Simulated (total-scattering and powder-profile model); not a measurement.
# Peak widths in the powder pattern of BaAg₂GeS₄: size and strain

BaAg₂GeS₄ (space group I4̄2m, No. 121); a = 6.828 Å and c = 8.017 Å. The lines were simulated for Co Kα₁ and Kα₂ radiation with everything equal but the crystallites: large ones, ones of 50 nm and 30 nm, and ones with a microstrain of 0.1 %. The left panel shows the shape that the simulation gives one line, without its neighbours; the right one shows the widths of all lines. All widths are those of the Kα₁ line alone; the Kα₂ line beside it widens the peak that is measured.

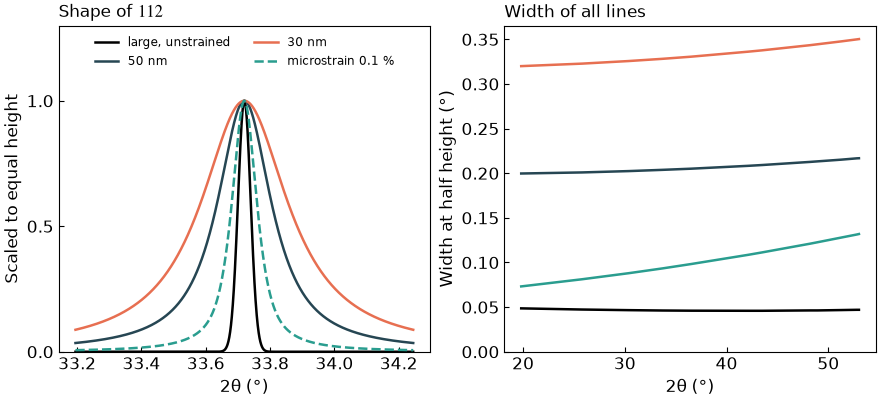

(112) at 33.7° is 0.046° wide for large, unstrained crystallites, which is the instrument's share, and 0.328° for crystallites of 30 nm. Scherrer's formula D = 0.9λ/(β cos θ), with the difference of 0.282° as β, gives 34 nm against the 30 nm put in; the two widths don't simply add, since the instrument's part is Gaussian and that of the size Lorentzian. Microstrain, a spread of the lattice constants, broadens lines by 4ε tan θ and so acts most at high angles (0.073° to 0.132° wide over this range at 0.1 %), while the size broadens them by 1/cos θ, nearly evenly at low angles. That difference tells the two apart.
